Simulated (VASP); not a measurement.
# TmSb: structure and properties in VASP, part 2 of 9

Wanted: the relaxed cell of TmSb and its properties. The start is a cell from a database of measured crystal structures.

VASP 6.6.1, plane waves and PAW; the level of theory is named at each step.

Still holding for the runs below: The cell holds one magnetic atom, so no antiferromagnetic order fits into it. The k-mesh is coarse for a metal. DFT+U on an f shell has many metastable occupations, and no search among them was made.

So far: The structure; Full relaxation (LDA + U).

The database entry behind the starting cell differs from later determinations by our own check (an axis about 0.4 % long against later determinations), so it need not match the best structure at ambient conditions.

### Step 2. Full relaxation (LDA + U) (continued)

Level of this step: LDA, DFT+U (Tm f 7 eV), spin-polarised from a ferromagnetic start (one magnetic atom a cell); plane waves and PAW (Tm, Sb) (VASP).

Step by step:

```tsv
step	energy less that of the first step (eV)	largest force (eV/Å)	pressure (GPa)	volume (Å³)
1	0.0000	0.0000	-0.80	56.90
2	-0.0018	0.0000	0.34	55.74
3	-0.0021	0.0000	0.03	56.06
```

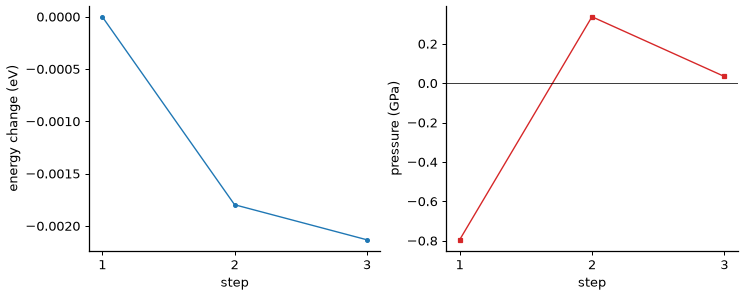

Energy and pressure along the relaxation.

```tsv
conventional cell, symmetrised	before	after	change
a (Å)	6.105	6.075	-0.5 %
b (Å)	6.105	6.075	-0.5 %
c (Å)	6.105	6.075	-0.5 %
volume (Å³/atom)	28.45	28.03	-1.5 %
```

The relaxed structure:

```cif
data_structure
_symmetry_space_group_name_H-M 'P 1'
_symmetry_Int_Tables_number 1
_cell_length_a 4.2959
_cell_length_b 4.2959
_cell_length_c 4.2959
_cell_angle_alpha 60.000
_cell_angle_beta 60.000
_cell_angle_gamma 60.000
_cell_volume 56.06
loop_
_atom_site_label
_atom_site_type_symbol
_atom_site_fract_x
_atom_site_fract_y
_atom_site_fract_z
_atom_site_occupancy
Tm1 Tm 0.50000 0.50000 0.50000 1
Sb2 Sb 0.00000 0.00000 0.00000 1
```

This step gave:

```
electrons                                         : 28
bands                                             : 21
irreducible k-points                              : 16
symmetry operations                               : 48
free energy (TOTEN)                               : -8.233 eV
energy at zero smearing                           : -8.219 eV
Fermi energy                                      : 4.007 eV
pressure                                          : 0.03468 GPa
moment of the cell, from the last line of the log : 1.641 μB
metallic                                          : yes
SCF cycles over all ionic steps                   : 61
```

Spin moment in the PAW sphere by atom:

```tsv
atom	spin moment in the PAW sphere (μB)
Tm1	1.54
Sb2	0.03
```

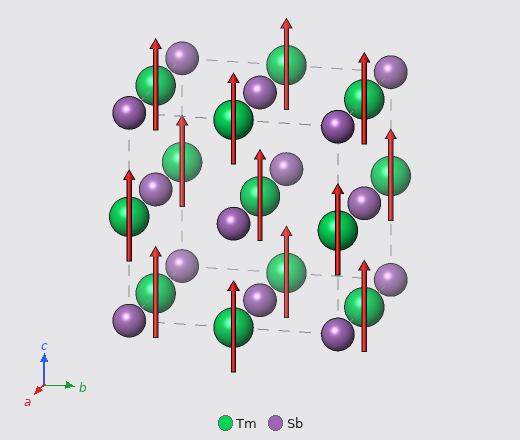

Spin moment in the PAW sphere as arrows, the longest 1.54 μB. Up and down stand for the sign. Arrows give size and sign along the axis of quantisation, drawn up and down the page. Some periodic images of atoms are drawn too.

It ends with forces that vanish by symmetry and a pressure of 0.03 GPa. The volume lies -1.5 % from that of the database's start, which holds the thermal and zero-point expansion of its experiment.

### Step 3. Second relaxation

The basis stayed that of the start cell while the cell moved. A rerun from the cell reached resets it; the error of the finite cutoff stays.

INCAR

```
SYSTEM = TmSb
PREC = Accurate
ENCUT = 450
EDIFF = 1E-06
NELM = 150
ISMEAR = 0
SIGMA = 0.05
LREAL = .FALSE.
ALGO = Normal
GGA = CA
NBANDS = 21
ISPIN = 2
MAGMOM = 2 0
LDAU = .TRUE.
LDAUTYPE = 2
LDAUL = 3 -1
LDAUU = 7 0
LDAUJ = 0 0
LDAUPRINT = 1
LASPH = .TRUE.
LMAXMIX = 6
AMIX = 0.2
BMIX = 1E-04
AMIX_MAG = 0.8
BMIX_MAG = 1E-04
LORBIT = 11
LWAVE = .FALSE.
LCHARG = .FALSE.
KPAR = 2
IBRION = 2
NSW = 60
ISIF = 3
EDIFFG = -0.01
```

POSCAR

```
TmSb
1.0
    0.0000000000      3.0376726779      3.0376726779
    3.0376726779      0.0000000000      3.0376726779
    3.0376726779      3.0376726779      0.0000000000
Tm Sb
1 1
Direct
    0.5000000000      0.5000000000      0.5000000000
    0.0000000000      0.0000000000      0.0000000000
```

KPOINTS

```
Automatic mesh
0
Gamma
6 6 6
0 0 0
```

The projector-augmented-wave data sets are Tm and Sb (PBE family, release 64).

Run with:

```bash
mpirun -np 2 vasp_std
```

The log of the run:

```text
[banner, memory and clock lines left out]
running    2 mpi-ranks, on    1 nodes
 distrk:  each k-point on    1 cores,    2 groups
 distr:  one band on    1 cores,    1 groups

 POSCAR found type information on POSCAR TmSb
 POSCAR found :  2 types and       2 ions
 [... a notice as in an earlier step ...]

 LDA part: xc-table for (Slater(with rela. corr.)+CA(PZ))
 , standard interpolation
 POSCAR, INCAR and KPOINTS ok, starting setup
 FFT: planning ... GRIDC
 FFT: planning ... GRID_SOFT
 FFT: planning ... GRID
 WAVECAR not read
 entering main loop
       N       E                     dE             d eps       ncg     rms          rms(c)
DAV:   1     0.162514006945E+03    0.16251E+03   -0.90082E+03  1828   0.683E+03
DAV:   2     0.217293261930E+02   -0.14078E+03   -0.13588E+03  1735   0.738E+02
DAV:   3    -0.245660804790E+01   -0.24186E+02   -0.23743E+02  1949   0.133E+02
DAV:   4    -0.715744475213E+01   -0.47008E+01   -0.46596E+01  2609   0.472E+01
DAV:   5    -0.756551474932E+01   -0.40807E+00   -0.40646E+00  1992   0.152E+01    0.261E+01
DAV:   6    -0.111235761792E+02   -0.35581E+01   -0.65015E+01  1726   0.184E+02    0.510E+01
DAV:   7    -0.807092700764E+01    0.30526E+01   -0.94067E+00  1998   0.842E+01    0.258E+01
DAV:   8    -0.831580446989E+01   -0.24488E+00   -0.40078E+00  2297   0.790E+01    0.231E+01
DAV:   9    -0.757789581084E+01    0.73791E+00   -0.30196E+00  1954   0.144E+02    0.185E+01
DAV:  10    -0.804258298732E+01   -0.46469E+00   -0.15801E+00  1990   0.158E+01    0.155E+01
DAV:  11    -0.871248056117E+01   -0.66990E+00   -0.30006E+00  2042   0.339E+01    0.189E+01
DAV:  12    -0.820687928001E+01    0.50560E+00   -0.32247E+00  1783   0.314E+01    0.404E+00
DAV:  13    -0.821755981154E+01   -0.10681E-01   -0.47019E-02  2372   0.173E+00    0.306E+00
DAV:  14    -0.828669974427E+01   -0.69140E-01   -0.18428E-01  2446   0.419E+00    0.454E+00
DAV:  15    -0.821082570128E+01    0.75874E-01   -0.45679E-01  1875   0.167E+01    0.356E+00
DAV:  16    -0.824831789934E+01   -0.37492E-01   -0.12111E-01  2462   0.415E+00    0.294E+00
DAV:  17    -0.824188847609E+01    0.64294E-02   -0.22840E-02  1983   0.534E+00    0.248E+00
DAV:  18    -0.824041238265E+01    0.14761E-02   -0.17085E-03  2365   0.714E-01    0.242E+00
DAV:  19    -0.823553906918E+01    0.48733E-02   -0.89226E-03  1682   0.312E+00    0.163E+00
DAV:  20    -0.823135346253E+01    0.41856E-02   -0.22441E-02  1853   0.419E+00    0.576E-01
DAV:  21    -0.823154819165E+01   -0.19473E-03   -0.19255E-03  1770   0.237E-01    0.640E-01
DAV:  22    -0.823153842929E+01    0.97624E-05   -0.19144E-04  2482   0.133E-01    0.725E-01
DAV:  23    -0.823160930307E+01   -0.70874E-04   -0.29255E-04  1653   0.580E-01    0.684E-01
DAV:  24    -0.823201751374E+01   -0.40821E-03   -0.49997E-04  2227   0.293E-01    0.664E-01
DAV:  25    -0.823192088303E+01    0.96631E-04   -0.26134E-04  1665   0.494E-01    0.684E-01
DAV:  26    -0.823191048670E+01    0.10396E-04   -0.13319E-04  2108   0.288E-01    0.860E-01
DAV:  27    -0.823207028127E+01   -0.15979E-03   -0.20461E-04  1615   0.522E-01    0.135E+00
DAV:  28    -0.823218513552E+01   -0.11485E-03   -0.10335E-04  2263   0.980E-02    0.150E+00
DAV:  29    -0.823219387365E+01   -0.87381E-05   -0.52961E-06  2050   0.251E-02    0.153E+00
DAV:  30    -0.823218765459E+01    0.62191E-05   -0.62149E-07   825   0.109E-02    0.152E+00
DAV:  31    -0.823207197818E+01    0.11568E-03   -0.11449E-04  1776   0.365E-01    0.105E+00
DAV:  32    -0.823188576020E+01    0.18622E-03   -0.11094E-04  1921   0.211E-01    0.832E-01
DAV:  33    -0.823179521679E+01    0.90543E-04   -0.45111E-05  2163   0.157E-01    0.883E-01
DAV:  34    -0.823176731868E+01    0.27898E-04   -0.16195E-05  2110   0.278E-02    0.929E-01
DAV:  35    -0.823176592837E+01    0.13903E-05   -0.45416E-06  1381   0.510E-02    0.961E-01
DAV:  36    -0.823176584375E+01    0.84612E-07   -0.38309E-07   780   0.746E-03
   1 F= -.82317658E+01 E0= -.82185129E+01  d E =-.823177E+01  mag=     1.6326
 curvature:   0.00 expect dE= 0.000E+00 dE for cont linesearch  0.000E+00
 trial: gam= 0.00000 g(F)=  0.000E+00 g(S)=  0.263E-01 ort = 0.000E+00 (trialstep = 0.100E+01)
 search vector abs. value=  0.263E-01
 bond charge predicted
       N       E                     dE             d eps       ncg     rms          rms(c)
DAV:   1    -0.141449631084E+02   -0.59132E+01   -0.45460E+01  2129   0.104E+02    0.621E+01
DAV:   2    -0.113181787224E+02    0.28268E+01   -0.95599E+01  1745   0.243E+02    0.258E+01
DAV:   3    -0.839851942491E+01    0.29197E+01   -0.31061E+01  1778   0.202E+02    0.217E+01
DAV:   4    -0.829112610707E+01    0.10739E+00   -0.42564E+00  2544   0.297E+01    0.178E+01
DAV:   5    -0.824324608868E+01    0.47880E-01   -0.35416E-01  2162   0.114E+01    0.149E+01
DAV:   6    -0.826632372915E+01   -0.23078E-01   -0.29560E-02  2466   0.217E+00    0.110E+01
DAV:   7    -0.826555917520E+01    0.76455E-03   -0.93772E-03  2076   0.256E+00    0.832E+00
DAV:   8    -0.827142995933E+01   -0.58708E-02   -0.60604E-01  1857   0.195E+01    0.651E+00
DAV:   9    -0.821001390874E+01    0.61416E-01   -0.22025E-01  2560   0.755E+00    0.580E+00
DAV:  10    -0.821510755246E+01   -0.50936E-02   -0.28378E-02  2339   0.944E-01    0.518E+00
DAV:  11    -0.821449478632E+01    0.61277E-03   -0.22667E-03  2225   0.413E-01    0.478E+00
DAV:  12    -0.821343060846E+01    0.10642E-02   -0.37166E-04  2496   0.187E-01    0.452E+00
DAV:  13    -0.821706877845E+01   -0.36382E-02   -0.42117E-03  1864   0.134E+00    0.586E+00
DAV:  14    -0.821904246458E+01   -0.19737E-02   -0.13748E-03  2117   0.667E-01    0.538E+00
DAV:  15    -0.821656868158E+01    0.24738E-02   -0.15045E-02  2392   0.229E+00    0.291E+00
DAV:  16    -0.821372927509E+01    0.28394E-02   -0.24065E-02  2584   0.270E+00    0.130E+00
DAV:  17    -0.821410274876E+01   -0.37347E-03   -0.30117E-03  2265   0.459E-01    0.131E+00
DAV:  18    -0.821417504088E+01   -0.72292E-04   -0.23562E-04  2478   0.146E-01    0.991E-01
DAV:  19    -0.821397109457E+01    0.20395E-03   -0.20881E-04  1891   0.322E-01    0.858E-01
DAV:  20    -0.821366992517E+01    0.30117E-03   -0.22019E-03  1651   0.105E+00    0.226E-01
DAV:  21    -0.821369332852E+01   -0.23403E-04   -0.14062E-04  2461   0.796E-02    0.172E-01
DAV:  22    -0.821367277492E+01    0.20554E-04   -0.10679E-04  2046   0.149E-01    0.211E-01
DAV:  23    -0.821367096648E+01    0.18084E-05   -0.54068E-06  1839   0.182E-02    0.580E-02
DAV:  24    -0.821367085797E+01    0.10851E-06   -0.10819E-06  1205   0.122E-02
   2 F= -.82136709E+01 E0= -.82001882E+01  d E =0.180950E-01  mag=     1.6418
[... from here on, the cycles between the ionic steps are left out ...]
   3 F= -.82280593E+01 E0= -.82146941E+01  d E =0.370653E-02  mag=     1.6412
   4 F= -.82302040E+01 E0= -.82168806E+01  d E =0.156185E-02  mag=     1.6412
   5 F= -.82314148E+01 E0= -.82181264E+01  d E =0.351086E-03  mag=     1.6411
   6 F= -.82317226E+01 E0= -.82184515E+01  d E =0.432138E-04  mag=     1.6409
   7 F= -.82318014E+01 E0= -.82185397E+01  d E =-.355348E-04  mag=     1.6408
   8 F= -.82318192E+01 E0= -.82185593E+01  d E =-.533385E-04  mag=     1.6409
   9 F= -.82318140E+01 E0= -.82185540E+01  d E =-.481956E-04  mag=     1.6410
  10 F= -.82318209E+01 E0= -.82185546E+01  d E =-.551053E-04  mag=     1.6404
  11 F= -.82318166E+01 E0= -.82185602E+01  d E =-.507798E-04  mag=     1.6411
  12 F= -.82318176E+01 E0= -.82185576E+01  d E =-.517332E-04  mag=     1.6407
  13 F= -.82318182E+01 E0= -.82185579E+01  d E =-.523192E-04  mag=     1.6408
  14 F= -.82318292E+01 E0= -.82185817E+01  d E =-.109959E-04  mag=     1.6408
  15 F= -.82316330E+01 E0= -.82184088E+01  d E =0.185175E-03  mag=     1.6406
 curvature:  -2.32 expect dE=-0.119E-02 dE for cont linesearch -0.119E-02
 ZBRENT: interpolating
 opt :   1.3101  next Energy=    -8.231839 (dE=-0.207E-04)
 bond charge predicted
       N       E                     dE             d eps       ncg     rms          rms(c)
DAV:   1    -0.826949125773E+01   -0.37859E-01   -0.22088E-01  2134   0.796E+00    0.401E+00
DAV:   2    -0.838680088662E+01   -0.11731E+00   -0.22855E+00  1646   0.346E+01    0.704E+00
DAV:   3    -0.824027360579E+01    0.14653E+00   -0.59600E-01  1583   0.311E+01    0.136E+00
DAV:   4    -0.823308806407E+01    0.71855E-02   -0.38099E-02  2077   0.438E+00    0.473E-01
DAV:   5    -0.823205786014E+01    0.10302E-02   -0.48244E-03  2337   0.132E+00    0.221E-01
DAV:   6    -0.823191487068E+01    0.14299E-03   -0.95770E-04  2496   0.408E-01    0.207E-01
DAV:   7    -0.823175291772E+01    0.16195E-03   -0.61314E-04  2467   0.258E-01    0.125E-01
DAV:   8    -0.823174805800E+01    0.48597E-05   -0.16448E-04  2600   0.164E-01    0.102E-01
DAV:   9    -0.823176050322E+01   -0.12445E-04   -0.40753E-05  2467   0.864E-02    0.854E-02
DAV:  10    -0.823178548561E+01   -0.24982E-04   -0.47594E-05  2568   0.898E-02    0.918E-02
DAV:  11    -0.823181339137E+01   -0.27906E-04   -0.42768E-05  2496   0.471E-02    0.505E-02
DAV:  12    -0.823181502617E+01   -0.16348E-05   -0.26788E-05  2528   0.818E-02    0.258E-02
DAV:  13    -0.823181603441E+01   -0.10082E-05   -0.35002E-06  1752   0.193E-02    0.143E-02
DAV:  14    -0.823181639011E+01   -0.35569E-06   -0.89519E-07  1272   0.945E-03
  16 F= -.82318164E+01 E0= -.82185715E+01  d E =0.177285E-05  mag=     1.6407
 curvature:  -0.02 expect dE=-0.478E-07 dE for cont linesearch -0.478E-07
 trial: gam= 0.00000 g(F)=  0.304E-60 g(S)=  0.253E-05 ort =-0.102E-04 (trialstep = 0.906E+00)
 search vector abs. value=  0.253E-05
 reached required accuracy - stopping structural energy minimisation
```

The job ended after 6.1 min (2 MPI ranks of Intel Xeon Platinum 8488C (Sapphire Rapids), shared host; peak memory 0.37 GiB; 12 min of CPU time).

From OUTCAR (step 3):

```text
  LATTYP: Found a face centered cubic cell.
 ALAT       =     6.0753453558

The static configuration has the point symmetry O_h .

 Found     16 irreducible k-points:

   ENCUT  =  450.0 eV  33.07 Ry    5.75 a.u.   7.43  7.43  7.43*2*pi/ulx,y,z

   NELECT =      28.0000    total number of electrons

atom =   1  type =  1  l = 3

 onsite density matrix

spin component  1

  0.9962 -0.0000  0.0005 -0.0000 -0.0000 -0.0000 -0.0000
 -0.0000  0.9948 -0.0000  0.0000 -0.0000  0.0000  0.0000
  0.0005 -0.0000  0.9959 -0.0000 -0.0000  0.0000 -0.0000
 -0.0000  0.0000 -0.0000  0.9966 -0.0000 -0.0000 -0.0000
 -0.0000 -0.0000 -0.0000 -0.0000  0.9959 -0.0000 -0.0005
 -0.0000  0.0000  0.0000 -0.0000 -0.0000  0.9955 -0.0000
 -0.0000  0.0000 -0.0000 -0.0000 -0.0005 -0.0000  0.9962

spin component  2

  0.6804 -0.0000 -0.2427  0.0000  0.0000 -0.0000  0.0000
 -0.0000  0.9932 -0.0000  0.0000 -0.0000 -0.0000  0.0000
 -0.2427 -0.0000  0.8057  0.0000  0.0000  0.0000  0.0000
  0.0000  0.0000  0.0000  0.4924  0.0000  0.0000 -0.0000
  0.0000 -0.0000  0.0000  0.0000  0.8057 -0.0000  0.2427
 -0.0000 -0.0000  0.0000  0.0000 -0.0000  0.9937 -0.0000
  0.0000  0.0000  0.0000 -0.0000  0.2427 -0.0000  0.6804

 occupancies and eigenvectors

  o =  0.4924  v =  0.0000  0.0000  0.0000  0.0000  0.0000  0.0000  0.0000  0.0000 -0.0000  0.0000  0.3576 -0.5719 -0.0000  0.7383      0.0000  0.0000  0.0000  0.0000  0.0000  0.0000  0.0000  0.0000  0.0000  0.0000  0.0000  0.0000  0.0000  0.0000
  o =  0.4924  v =  0.0000  0.0000  0.0000  0.0000  0.0000  0.0000  0.0000  0.0000 -0.0000  0.0000  0.9339  0.2190 -0.0000 -0.2827      0.0000  0.0000  0.0000  0.0000  0.0000  0.0000  0.0000  0.0000  0.0000  0.0000  0.0000  0.0000  0.0000  0.0000
  o =  0.4924  v =  0.0000  0.0000  0.0000  0.0000  0.0000  0.0000  0.0000 -0.7906  0.0000 -0.6124  0.0000  0.0000 -0.0000  0.0000      0.0000  0.0000  0.0000  0.0000  0.0000  0.0000  0.0000  0.0000  0.0000  0.0000  0.0000  0.0000  0.0000  0.0000
  o =  0.9932  v =  0.0000  0.0000  0.0000  0.0000  0.0000  0.0000  0.0000  0.0000  1.0000  0.0000  0.0000  0.0000  0.0000  0.0000      0.0000  0.0000  0.0000  0.0000  0.0000  0.0000  0.0000  0.0000  0.0000  0.0000  0.0000  0.0000  0.0000  0.0000
  o =  0.9937  v =  0.0000  0.0000  0.0000  0.0000  0.0000  0.0000  0.0000  0.0000  0.0000 -0.0000 -0.0000 -0.5244 -0.7483 -0.4062      0.0000  0.0000  0.0000  0.0000  0.0000  0.0000  0.0000  0.0000  0.0000  0.0000  0.0000  0.0000  0.0000  0.0000
  o =  0.9937  v =  0.0000  0.0000  0.0000  0.0000  0.0000  0.0000  0.0000  0.0000  0.0000 -0.0000  0.0000 -0.5916  0.6633 -0.4582      0.0000  0.0000  0.0000  0.0000  0.0000  0.0000  0.0000  0.0000  0.0000  0.0000  0.0000  0.0000  0.0000  0.0000
  o =  0.9937  v =  0.0000  0.0000  0.0000  0.0000  0.0000  0.0000  0.0000  0.6124  0.0000 -0.7906  0.0000  0.0000 -0.0000  0.0000      0.0000  0.0000  0.0000  0.0000  0.0000  0.0000  0.0000  0.0000  0.0000  0.0000  0.0000  0.0000  0.0000  0.0000
  o =  0.9948  v =  0.0000 -1.0000 -0.0000  0.0000 -0.0000 -0.0000  0.0000  0.0000  0.0000  0.0000  0.0000  0.0000  0.0000  0.0000      0.0000  0.0000  0.0000  0.0000  0.0000  0.0000  0.0000  0.0000  0.0000  0.0000  0.0000  0.0000  0.0000  0.0000
  o =  0.9955  v =  0.0000 -0.0000  0.0000  0.0000  0.1346  0.9854  0.1043  0.0000  0.0000  0.0000  0.0000  0.0000  0.0000  0.0000      0.0000  0.0000  0.0000  0.0000  0.0000  0.0000  0.0000  0.0000  0.0000  0.0000  0.0000  0.0000  0.0000  0.0000
  o =  0.9955  v =  0.0000  0.0000  0.0000  0.0000  0.7790 -0.1703  0.6034  0.0000  0.0000  0.0000  0.0000  0.0000  0.0000  0.0000      0.0000  0.0000  0.0000  0.0000  0.0000  0.0000  0.0000  0.0000  0.0000  0.0000  0.0000  0.0000  0.0000  0.0000
  o =  0.9955  v =  0.6124  0.0000 -0.7906  0.0000  0.0000  0.0000  0.0000  0.0000  0.0000  0.0000  0.0000  0.0000  0.0000  0.0000      0.0000  0.0000  0.0000  0.0000  0.0000  0.0000  0.0000  0.0000  0.0000  0.0000  0.0000  0.0000  0.0000  0.0000
  o =  0.9966  v =  0.0000 -0.0000 -0.0000 -0.9255 -0.2320  0.0000  0.2995  0.0000  0.0000  0.0000  0.0000  0.0000  0.0000  0.0000      0.0000  0.0000  0.0000  0.0000  0.0000  0.0000  0.0000  0.0000  0.0000  0.0000  0.0000  0.0000  0.0000  0.0000
  o =  0.9966  v = -0.7906  0.0000 -0.6124  0.0000  0.0000  0.0000  0.0000  0.0000  0.0000  0.0000  0.0000  0.0000  0.0000  0.0000      0.0000  0.0000  0.0000  0.0000  0.0000  0.0000  0.0000  0.0000  0.0000  0.0000  0.0000  0.0000  0.0000  0.0000
  o =  0.9966  v =  0.0000  0.0000  0.0000  0.3788 -0.5667 -0.0000  0.7316  0.0000  0.0000  0.0000  0.0000  0.0000  0.0000  0.0000      0.0000  0.0000  0.0000  0.0000  0.0000  0.0000  0.0000  0.0000  0.0000  0.0000  0.0000  0.0000  0.0000  0.0000

 E-fermi :   4.0173

 spin component 1
 k-point     1 :       0.0000    0.0000    0.0000
  band No.  band energies     occupation
    ...
      8      -0.9801      1.00000
      9      -0.3685      1.00000
     10      -0.3685      1.00000
     11      -0.3685      1.00000
     12      -0.2240      1.00000
     13       5.4927      0.00000
     14       5.4927      0.00000
     15       5.4927      0.00000
     16       6.3125      0.00000
     17       6.3125      0.00000
    ...

 k-point     2 :       0.1667    0.0000    0.0000
  band No.  band energies     occupation
    ...
      9      -0.3754      1.00000
     10      -0.3754      1.00000
     11      -0.3681      1.00000
     12      -0.2191      1.00000
     13       3.4358      1.00000
     14       4.3620      0.00000
     15       4.3620      0.00000
     16       6.7480      0.00000
     17       6.7777      0.00000
     18       6.7777      0.00000
    ...

 k-point     3 :       0.3333    0.0000    0.0000
  band No.  band energies     occupation
    ...
     11      -0.3673      1.00000
     12      -0.2088      1.00000
     13       1.1748      1.00000
     14       3.3272      1.00000
     15       3.3272      1.00000
     16       7.1704      0.00000
     17       7.7582      0.00000
     18       7.7582      0.00000
     19      10.3591      0.00000
     20      10.8647      0.00000
    ...

 k-point     4 :       0.5000    0.0000    0.0000
  band No.  band energies     occupation
    ...
     11      -0.3670      1.00000
     12      -0.2020      1.00000
     13       0.0684      1.00000
     14       2.9619      1.00000
     15       2.9619      1.00000
     16       8.2030      0.00000
     17       8.5233      0.00000
     18       8.6149      0.00000
     19       8.6149      0.00000
     20      11.0351      0.00000
    ...

  Total        0.0059153      0.0059153      0.0059153      0.0000000     -0.0000000      0.0000000
  in kB        0.1692710      0.1692710      0.1692710      0.0000000     -0.0000000      0.0000000
  external PRESSURE =       0.1692710 kB  Pullay stress =       0.0000000 kB

  energy-cutoff  :      450.00
  volume of cell :       55.99
      direct lattice vectors                 reciprocal lattice vectors
     0.000000000  3.036400257  3.036400257    -0.164668673  0.164668673  0.164668673
     3.036400257 -0.000000000  3.036400257     0.164668673 -0.164668673  0.164668673
     3.036400257  3.036400257 -0.000000000     0.164668673  0.164668673 -0.164668673

 POSITION                                       TOTAL-FORCE (eV/Angst)
 -----------------------------------------------------------------------------------
      3.03640      3.03640      3.03640         0.000000     -0.000000     -0.000000
      0.00000      0.00000      0.00000        -0.000000      0.000000      0.000000
 -----------------------------------------------------------------------------------
    total drift:                                0.000000     -0.000000      0.000000

  FREE ENERGIE OF THE ION-ELECTRON SYSTEM (eV)
  ---------------------------------------------------
  free  energy   TOTEN  =        -8.2318163901 eV

  energy  without entropy=       -8.2053266365  energy(sigma->0) =       -8.21857151

 total charge
# of ion       s       p       d       f       tot
--------------------------------------------------
    1        2.128   5.957   0.478  12.415  20.978
    2        1.141   1.446   0.012   0.000   2.599
--------------------------------------------------
tot          3.269   7.404   0.490  12.415  23.578

 magnetization (x)
# of ion       s       p       d       f       tot
--------------------------------------------------
    1        0.003  -0.010   0.026   1.519   1.537
    2        0.000   0.024   0.001   0.000   0.025
--------------------------------------------------
tot          0.003   0.014   0.027   1.519   1.562

[... 5 parts as in an earlier step ...]

[... 10 further parts left out ...]
```

CONTCAR:

```
TmSb
   1.00000000000000
     0.0000000000000000    3.0364002566571884    3.0364002566571884
     3.0364002566571884   -0.0000000000000000    3.0364002566571884
     3.0364002566571884    3.0364002566571884   -0.0000000000000000
  Tm              Sb
     1     1
Direct
     0.5000000000000000    0.5000000000000000    0.5000000000000000
     0.0000000000000000    0.0000000000000000    0.0000000000000000
```

[end of part 2 of 9]

[Lines on the potential files, build, host, timing and source positions are cut from VASP's logs without a mark.]

[Logs are printed without paths, hosts, clocks, repeated set-up lines and the standing remarks that a program may print on its own settings, such as how far it seeks lower states.]

[Hosts, paths, dates, database ids (printed as entryN), source tags and the programs' standing remarks are cut or masked in the printed files.]

[A measured line is paired with the nearest computed mode of its activity, which favours agreement.]

[In band tables of VASP the shares of atoms and orbitals are scaled to a sum of 1 inside the atoms' spheres.]
